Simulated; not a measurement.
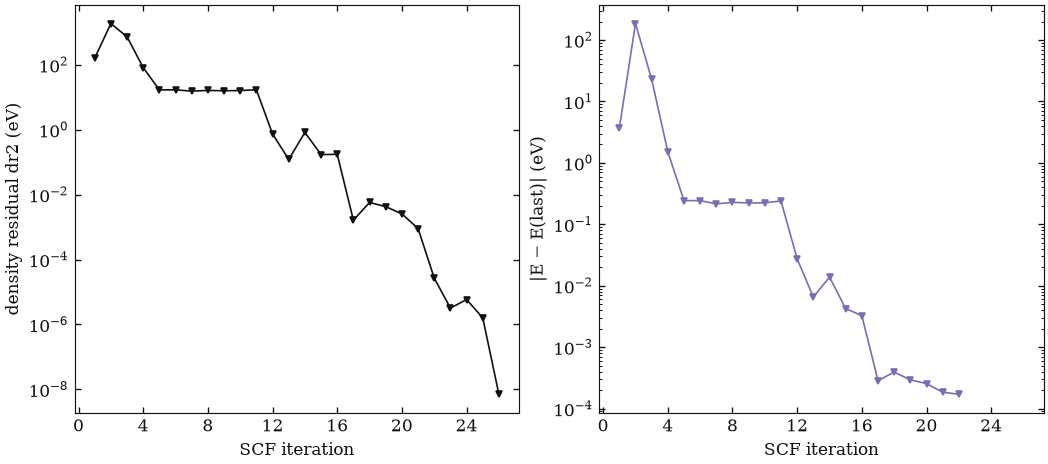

The plot shows the SCF iterations of a calculation: density residual dr2, distance of the Harris–Foulkes energy from its last value. Energy differences below 3 × 10⁻⁶ eV aren't drawn. The starting density is a sum of atomic densities corrected by a trained network.

Ag4O (slab, 5 atoms in the cell), run with an electronic-structure code.

```
crystal:
  lattice:
    - [2.8669036825, 0.0, 0.0]
    - [0.0, 2.8669036825, 0.0]
    - [0.0, 0.0, 25.0816211046]
  atoms:
    - { symbol: Ag, position: [0.5, 0.5, 0.3388935654] }
    - { symbol: Ag, position: [0.0, 0.0, 0.4197179677] }
    - { symbol: Ag, position: [0.5, 0.5, 0.500816276] }
    - { symbol: Ag, position: [0.0, 0.0, 0.5799214924] }
    - { symbol: O, position: [0.3333333333, 0.3333333333, 0.7522662951] }
basis:
  ecutwfc: 420
kpoints:
  mp_grid: { grid: [10, 10, 1] }
hamiltonian:
  xc: pbesol
scf:
  occupations: { method: gaussian, width: 0.1 }
  mixing: { algorithm: broyden, beta: 0.3 }
output:
  forces: true
  eigenvalues: true
  stress: true
efield:
  axis: 3
  dipole_correction: true
  ramp_width: 0.04
```

Command:
```bash
dft run input.yaml --threads 2 --pin off --max-ram 5120MiB --backend cpu --events-out ev --progress --plain --runs-dir out
```

Did the calculation converge?

It converged, after 26 iterations. The residual falls unevenly and jumps up by a factor of two or more 3 times on the way down.

Read the residual at the first and at the last step drawn.

It starts near 200 and ends near 7 × 10⁻⁹ eV.

The run behind this (5 atoms in its input) needed 12 s (wall time) on 2 threads of Intel Xeon 6975P-C (Granite Rapids), with a peak memory of 0.56 GiB. The host was shared, so the time is rough. The program was a development build.
